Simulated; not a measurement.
# MnBr3: a trial structure relaxed, part 2 of 2

Aim: relax a trial structure of MnBr3 and see where it ends.

DFT PBE, scalar-relativistic, plane waves, PAW.

## 4. Changed: mp_grid.shift [0.5, 0.5, 0.5], dispersion d3bjatm

Input file input.yaml:

```yaml
crystal:
  lattice:
    - [4.6906678085, 0.0, 0.0]
    - [0.0, 4.6906678085, 0.0]
    - [0.0, 0.0, 4.6906678085]
  atoms:
    - { symbol: Mn, position: [0.0, 0.0, 0.0], spin: 5.26 }
    - { symbol: Br, position: [0.0, 0.5, 0.5], spin: -0.3 }
    - { symbol: Br, position: [0.5, 0.5, 0.0], spin: -0.3 }
    - { symbol: Br, position: [0.5, 0.0, 0.5], spin: -0.3 }
basis:
  ecutwfc: 420
kpoints:
  mp_grid: { grid: [10, 10, 10], shift: [0.5, 0.5, 0.5] }
hamiltonian:
  xc: pbe
  dispersion: d3bjatm
scf:
  occupations: { method: gaussian, width: 0.1 }
output:
  forces: true
  eigenvalues: true
  stress: true
magnetization:
  spin_polarized: true
```

Command:

```console
dft run input.yaml --threads 1 --pin off --max-ram 2048MiB --backend cpu --events-out ev --progress --plain --runs-dir out
```

The log of the run, shortened:

```text
Warning: where an SCF of this run starts from atoms to list the orders of its open shells, Mn (site 0, from 0) starts with 5.00 μB on its 3d shell, in the place of the 5.26 μB that the deck gives it: its open shells can hold no more by Hund's first rule. To start from spheres of the given [...]
Warning: RAYON_NUM_THREADS=1 ignored (pool sized by the plan → 1); use --threads N
[...]
Pseudopotentials: kind: paw
Pseudopotential: Mn, paw, valence charge 15, recommended cutoff 420 eV (normal), Mn.paw
Pseudopotential: Br, paw, valence charge 7, recommended cutoff 420 eV (normal), Br.paw
Functional definition: PBE
[...]
Crystal: 4 atoms, lattice volume = 103.206 Å³
Basis set: ecut = 420 eV, 2007 PW (Γ), exchange–correlation on 64×64×64 points (8 copies of the dense FFT grid, shifted against one another)
Bands: 26, of which v1, the nominal top of the filled ones, is band 18 counted from 1 (17 counted from 0)
Symmetry: 48 space group operations
Space group: Pm-3m (ITA 221), of the structure as read, at distance tolerance 4.7e-5 Å
[...]
SCF converged after 11 iterations
Magnetization: 4.0779 μB (20.0389 up, 15.9611 down)
Absolute magnetization: 5.6454 μB (∫|ρ↑−ρ↓|, with the PAW one-centre terms)
Spin contamination: 0.9412 ħ² per cell (⟨S²⟩ above its minimum at these occupations)
Per-site moments (μB) at R_I (Å): [(4.740802782137851, 1.3681812439695642), (-0.24904545458315866, 1.3681812439695642), (-0.2490454545831591, 1.3681812439695642), (-0.2490454545831596, 1.3681812439695642)]
Free energy (F): -12248.222506 eV
[...]
E sigma→0 (E₀):  -12248.211969 eV
Entropy (-TS):   -0.021072 eV (-5.268 meV/atom)
Fermi energy:    5.453733 eV
[...]
--- Forces (eV/Å), atoms counted from 1 ---
  atom   1  Mn    -0.00000000    -0.00000000     0.00000000
  atom   2  Br     0.00000000     0.00000000     0.00000000
  atom   3  Br     0.00000000    -0.00000000    -0.00000000
  atom   4  Br     0.00000000    -0.00000000     0.00000000
[...]
--- Stress (GPa, compression-positive) ---
       -1.615223      -0.000000       0.000000
       -0.000000      -1.615223       0.000000
        0.000000       0.000000      -1.615223
  P = ⅓ Tr σ = -1.6152 GPa (-16.152 kbar)
--- Band table (eV; the first three rows and the last of 70) ---
[... band rows left out ...]
[...]
```

Wall time 8.9 s (1 thread of Intel Xeon Platinum 8488C (Sapphire Rapids), shared host); peak memory 0.48 GiB.

| run | ending | energy change | pressure (GPa) | gap (eV) | abs. moment (μB) | force (eV/Å) | cycles | time |
| --- | --- | --- | --- | --- | --- | --- | --- | --- |
| step 3 | converged | 0 | 0.0 | 0.00 | 5.64 | 0.00 | - | 83 s |
| variant | converged | -279.8 meV/atom (offset of the dispersion model) | -1.6 | 0.00 | 5.65 | 0.00 | 11 | 8.9 s |

Changing the k-point mesh and dispersion term moves the energy by -279.8 meV/atom, and the pressure goes from 0.0 to -1.6 GPa.

## 5. Relaxation repeated from the relaxed cell

Input file input.yaml:

```yaml
crystal:
  lattice:
    - [4.6906678085, 0.0, 0.0]
    - [0.0, 4.6906678085, 0.0]
    - [0.0, 0.0, 4.6906678085]
  atoms:
    - { symbol: Mn, position: [0.0, 0.0, 0.0], spin: 5.21 }
    - { symbol: Br, position: [0.0, 0.5, 0.5], spin: -0.27 }
    - { symbol: Br, position: [0.5, 0.5, 0.0], spin: -0.27 }
    - { symbol: Br, position: [0.5, 0.0, 0.5], spin: -0.27 }
basis:
  ecutwfc: 420
kpoints:
  mp_grid: { grid: [10, 10, 10] }
hamiltonian:
  xc: pbe
scf:
  occupations: { method: gaussian, width: 0.1 }
output:
  forces: true
  stress: true
  eigenvalues: true
  populations: true
  write_density: true
  write_potential: true
  elf: true
  volumetric_format: npy
magnetization:
  spin_polarized: true
relax:
  adjacent_minimum: "off"
  f_tol: 0.01
  max_steps: 80
  cell: { stress_tol: 0.05 }
```

Command:

```console
dft run input.yaml --threads 1 --pin off --max-ram 2048MiB --backend cpu --events-out ev --progress --plain --runs-dir out
```

The log of the run, shortened:

```text
Warning: where an SCF of this run starts from atoms to list the orders of its open shells, Mn (site 0, from 0) starts with 5.00 μB on its 3d shell, in the place of the 5.21 μB that the deck gives it: its open shells can hold no more by Hund's first rule. To start from spheres of the given [...]
Warning: RAYON_NUM_THREADS=1 ignored (pool sized by the plan → 1); use --threads N
[...]
Pseudopotentials: kind: paw
Pseudopotential: Mn, paw, valence charge 15, recommended cutoff 420 eV (normal), Mn.paw
Pseudopotential: Br, paw, valence charge 7, recommended cutoff 420 eV (normal), Br.paw
Functional definition: PBE
[...]
Crystal: 4 atoms, lattice volume = 103.206 Å³
Basis set: ecut = 420 eV, 2007 PW (Γ), exchange–correlation on 64×64×64 points (8 copies of the dense FFT grid, shifted against one another)
Bands: 26, of which v1, the nominal top of the filled ones, is band 18 counted from 1 (17 counted from 0)
Symmetry: 48 space group operations
Space group: Pm-3m (ITA 221), of the structure as read, at distance tolerance 4.7e-5 Å
[...]
  atom   3  Br     0.00000000    -0.00000000     0.00000000
  atom   4  Br    -0.00000000    -0.00000000     0.00000000
[...]
--- Stress (GPa, compression-positive) ---
        0.007052      -0.000000      -0.000000
        0.000000       0.007052       0.000000
        0.000000       0.000000       0.007052
  P = ⅓ Tr σ = 0.0071 GPa (0.071 kbar)
--- Band table (eV; the first three rows and the last of 112) ---
[... band rows left out ...]
[...]
--- Relaxed structure (1 steps of the walk, 1 accepted, 1 SCFs on fresh bases) ---
  F+E_penalty+E_count = -12247.10319561 eV   max|allowed force component| = 8.940e-30 eV/Å   (the final SCF, on the basis selected at the relaxed cell)
  cell:  # Å, volume = 103.2058 Å³
    - [4.6906678085, 0.0, 0.0]
    - [0.0, 4.6906678085, 0.0]
    - [0.0, 0.0, 4.6906678085]
  atoms:
    - { symbol: Mn, position: [0.0, 0.0, 0.0] }
    - { symbol: Br, position: [0.0, 0.5, 0.5] }
    - { symbol: Br, position: [0.5, 0.5, 0.0] }
    - { symbol: Br, position: [0.5, 0.0, 0.5] }
--- Löwdin populations: 4 sites ---
  site symbol       q [e]    m [muB]
     0     Mn     13.8314     4.8245
     1     Br      7.3296    -0.2569
     2     Br      7.3296    -0.2569
     3     Br      7.3296    -0.2569
  spilling = 0.004997 (of n_electrons = 36.000000)
```

Wall time 31 s (1 thread of Intel Xeon Platinum 8488C (Sapphire Rapids), shared host); peak memory 0.59 GiB.

Step by step:

| step | energy from step 1 (eV/cell) | largest force component (eV/Å) | pressure (GPa) | volume (Å³) |
| --- | --- | --- | --- | --- |
| 1 | 0.0000 | 0.0000 | 0.01 | 103.21 |
| 2 | 0.0000 | 0.0000 | 0.01 | 103.21 |

Step 1 is the start. Step 2 repeats the geometry before it on a plane-wave basis chosen anew for that cell, so its energy need not be comparable with the rows above.

|  | before | after | change |
| --- | --- | --- | --- |
| a (Å) | 4.691 | 4.691 | 0.0 % |
| b (Å) | 4.691 | 4.691 | 0.0 % |
| c (Å) | 4.691 | 4.691 | 0.0 % |
| volume (Å³/atom) | 25.80 | 25.80 | 0.0 % |
| shortest distance (Å) | 3.317 | 3.317 | 0.0 % |
| space group (0.01 Å) | Pm-3m | Pm-3m | same |

The run keeps the 48 symmetry operations of the start, so it could not have lowered the symmetry.

Site by site:

| atom | moment in the atom's sphere (μB) | Löwdin electrons |
| --- | --- | --- |
| Mn1 | 4.74 | 13.83 |
| Br2 | -0.25 | 7.33 |
| Br3 | -0.25 | 7.33 |
| Br4 | -0.25 | 7.33 |

The Löwdin counts miss 0.18 of the 36 electrons, which the atomic orbitals do not span, so they are no charges.

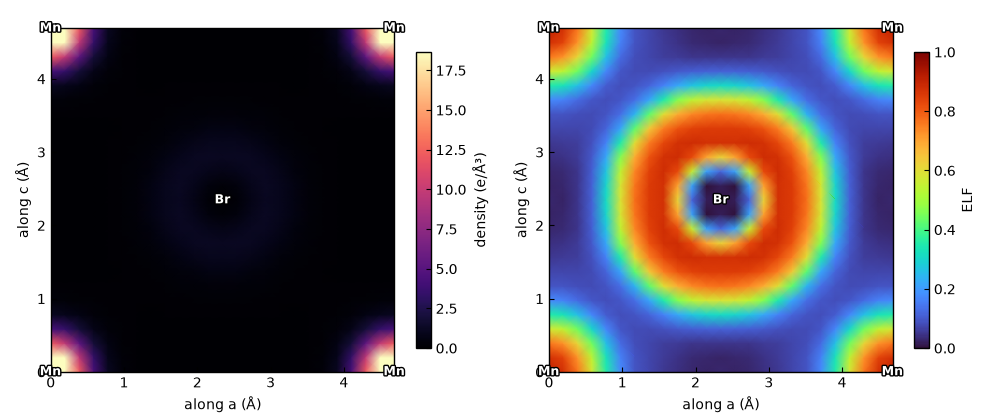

Density (left) and ELF (right) in a lattice plane of the grid's cell (edges 4.69 and 4.69 Å, at 0.000 of the third edge), which holds Mn and Br. Only atoms in the plane are labelled; the density scale stops at 18.66 e/Å³. Both are smooth fields of the valence electrons: close to the nuclei they are not physical.

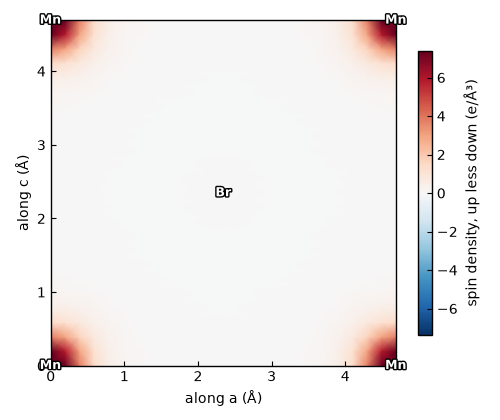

Spin density in a lattice plane of the grid's cell (edges 4.69 and 4.69 Å, at 0.000 of the third edge), which holds Mn and Br.

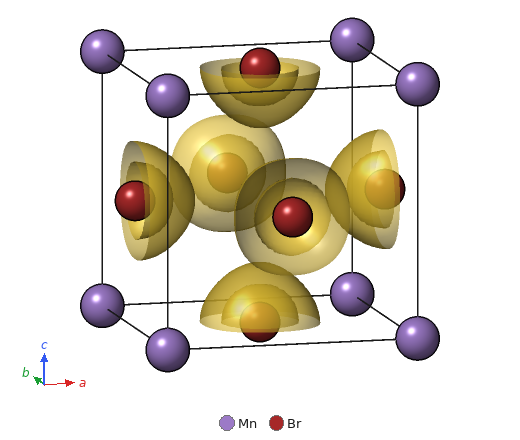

Surface of ELF = 0.82, drawn in one cell.

Maxima of ELF outside the ion cores: 0.88 in the shell around Br, 0.9 Å from Br.

## 6. A further run, with the input changed

input.yaml, as its differences from that of step 5:

```diff
@@ -18,17 +18,9 @@
   occupations: { method: gaussian, width: 0.1 }
+  mixing: { algorithm: broyden, beta: 1.0, ndim: 1, preconditioner: none }
+  max_iter: 100
 output:
   forces: true
+  eigenvalues: true
   stress: true
-  eigenvalues: true
-  populations: true
-  write_density: true
-  write_potential: true
-  elf: true
-  volumetric_format: npy
 magnetization:
   spin_polarized: true
-relax:
-  adjacent_minimum: "off"
-  f_tol: 0.01
-  max_steps: 80
-  cell: { stress_tol: 0.05 }
```

Command:

```console
dft run input.yaml --threads 1 --pin off --max-ram 2048MiB --backend cpu --events-out ev --progress --plain --runs-dir out
```

The log of the run, shortened:

```text
Warning: where an SCF of this run starts from atoms to list the orders of its open shells, Mn (site 0, from 0) starts with 5.00 μB on its 3d shell, in the place of the 5.21 μB that the deck gives it: its open shells can hold no more by Hund's first rule. To start from spheres of the given [...]
Warning: RAYON_NUM_THREADS=1 ignored (pool sized by the plan → 1); use --threads N
[...]
Pseudopotentials: kind: paw
Pseudopotential: Mn, paw, valence charge 15, recommended cutoff 420 eV (normal), Mn.paw
Pseudopotential: Br, paw, valence charge 7, recommended cutoff 420 eV (normal), Br.paw
Functional definition: PBE
[...]
Crystal: 4 atoms, lattice volume = 103.206 Å³
Basis set: ecut = 420 eV, 2007 PW (Γ), exchange–correlation on 64×64×64 points (8 copies of the dense FFT grid, shifted against one another)
Bands: 26, of which v1, the nominal top of the filled ones, is band 18 counted from 1 (17 counted from 0)
Symmetry: 48 space group operations
Space group: Pm-3m (ITA 221), of the structure as read, at distance tolerance 4.7e-5 Å
[...]
SCF converged after 21 iterations
Magnetization: 4.0800 μB (20.0400 up, 15.9600 down)
Absolute magnetization: 5.6374 μB (∫|ρ↑−ρ↓|, with the PAW one-centre terms)
Spin contamination: 0.9371 ħ² per cell (⟨S²⟩ above its minimum at these occupations)
Per-site moments (μB) at R_I (Å): [(4.738730158072267, 1.3681812439695642), (-0.24735016695980172, 1.3681812439695642), (-0.24735016695980158, 1.3681812439695642), (-0.24735016695980147, 1.3681812439695642)]
Free energy (F): -12247.103196 eV
[...]
E sigma→0 (E₀):  -12247.092276 eV
Entropy (-TS):   -0.021839 eV (-5.460 meV/atom)
Fermi energy:    5.453068 eV
[...]
--- Forces (eV/Å), atoms counted from 1 ---
  atom   1  Mn     0.00000000    -0.00000000     0.00000000
  atom   2  Br     0.00000000     0.00000000     0.00000000
  atom   3  Br    -0.00000000     0.00000000     0.00000000
  atom   4  Br     0.00000000     0.00000000     0.00000000
[...]
--- Stress (GPa, compression-positive) ---
        0.006900       0.000000       0.000000
        0.000000       0.006900       0.000000
       -0.000000       0.000000       0.006900
  P = ⅓ Tr σ = 0.0069 GPa (0.069 kbar)
--- Band table (eV; the first three rows and the last of 112) ---
[... band rows left out ...]
[...]
```

Wall time 21 s (1 thread of Intel Xeon Platinum 8488C (Sapphire Rapids), shared host); peak memory 0.54 GiB.

## 7. Checking the result

This run ends as converged, with warnings (given moment on shells, stability check not made). Its log warns: «where an SCF of this run starts from atoms to list the orders of its open shells, Mn (site 0, from 0) starts with 5.00 μB on its 3d shell ...»

Look at the input: scf.mixing.algorithm is broyden; scf.mixing.beta is 1.0; scf.mixing.ndim is 1; scf.mixing.preconditioner is none. The risk: mixing too aggressive. Here it did no harm, as the sound run's energy shows (within 1 meV an atom). Several mixing settings were changed at once, so this run can't tell how much each is to blame.

The way back: delete scf.mixing.algorithm, scf.mixing.beta, scf.mixing.ndim and scf.mixing.preconditioner (the default then holds).

| run | ending | energy change | pressure (GPa) | gap (eV) | abs. moment (μB) | force (eV/Å) | cycles | time |
| --- | --- | --- | --- | --- | --- | --- | --- | --- |
| step 5 | converged | 0 | 0.0 | 0.00 | 5.64 | 0.00 | - | 31 s |
| altered | converged | 0.0 meV/atom | 0.0 | 0.00 | 5.64 | 0.00 | 21 | 21 s |

The changed mixing doesn't alter the result here (within 0.5 meV/atom).

## 8. Outcome

What follows sums up all 2 parts. Changes of volume or cell count from the first structure of part 1.

| quantity | value |
| --- | --- |
| symmetry at the end (tolerance 0.05 Å) | space group Pm-3m (No. 221) |
| conventional cell | a = 4.691 Å, b = 4.691 Å, c = 4.691 Å, α = 90.00°, β = 90.00°, γ = 90.00° |
| volume | 25.80 Å³/atom |
| energy over the elements | +0.33 eV/atom |
| gap on the mesh | none (metal) |
| total moment | 4.08 μB/cell |

In words: The space group Pm-3m (No. 221) is kept, and the volume per atom shrinks by 8.8 % from the first guess. The formation energy is positive, so the separate elements lie lower. No finished test with a distortion of lower symmetry is shown, so the end may be a saddle point. Other magnetic orders were not searched.
